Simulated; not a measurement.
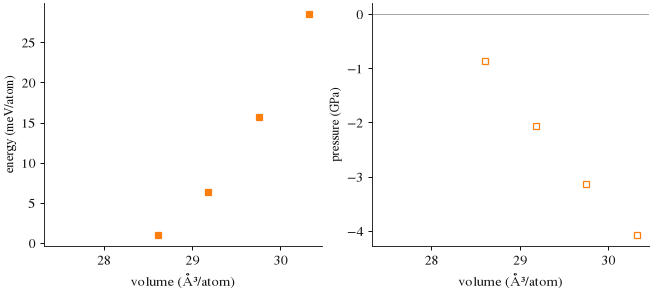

The picture above shows the energy and pressure against volume for ThPb₃, space group Pm-3m (No. 221).

The given structure:
```cif
data_structure
_symmetry_space_group_name_H-M 'P 1'
_symmetry_Int_Tables_number 1
_cell_length_a 4.8550
_cell_length_b 4.8550
_cell_length_c 4.8550
_cell_angle_alpha 90.000
_cell_angle_beta 90.000
_cell_angle_gamma 90.000
_cell_volume 114.44
loop_
_atom_site_label
_atom_site_type_symbol
_atom_site_fract_x
_atom_site_fract_y
_atom_site_fract_z
_atom_site_occupancy
Th1 Th 0.00000 0.00000 0.00000 1
Pb1 Pb 0.50000 0.50000 0.00000 1
Pb2 Pb 0.50000 0.00000 0.50000 1
Pb3 Pb 0.00000 0.50000 0.50000 1
```

Method: all-electron LAPW DFT, no spin polarisation; energies at scaled volumes of the given cell, shape and fractions fixed, counted from the fit's minimum, third-order Birch-Murnaghan fit. Level: PBEsol.

k mesh 6×6×6; occupations Fermi–Dirac; smearing width 0.05 eV; potentials all electron LAPW, scalar relativistic; program settings basis error eV/atom 0.001.

The points at volume 27.46 Å³/atom and 28.04 Å³/atom are left out of the plot. What values does the calculation give there?

```tsv
volume (Å³/atom)	energy (meV/atom)	pressure (GPa)
27.46	4.61	1.98
28.04	0.28	0.47
```

Caveats: spin-orbit coupling left out, heavy elements.

Cost: the PBEsol equation of state behind this (4 atoms in its input) took 57 s of wall time on 4 threads of Arm Neoverse V2. The host was shared, so the time is rough. The program was a development build.
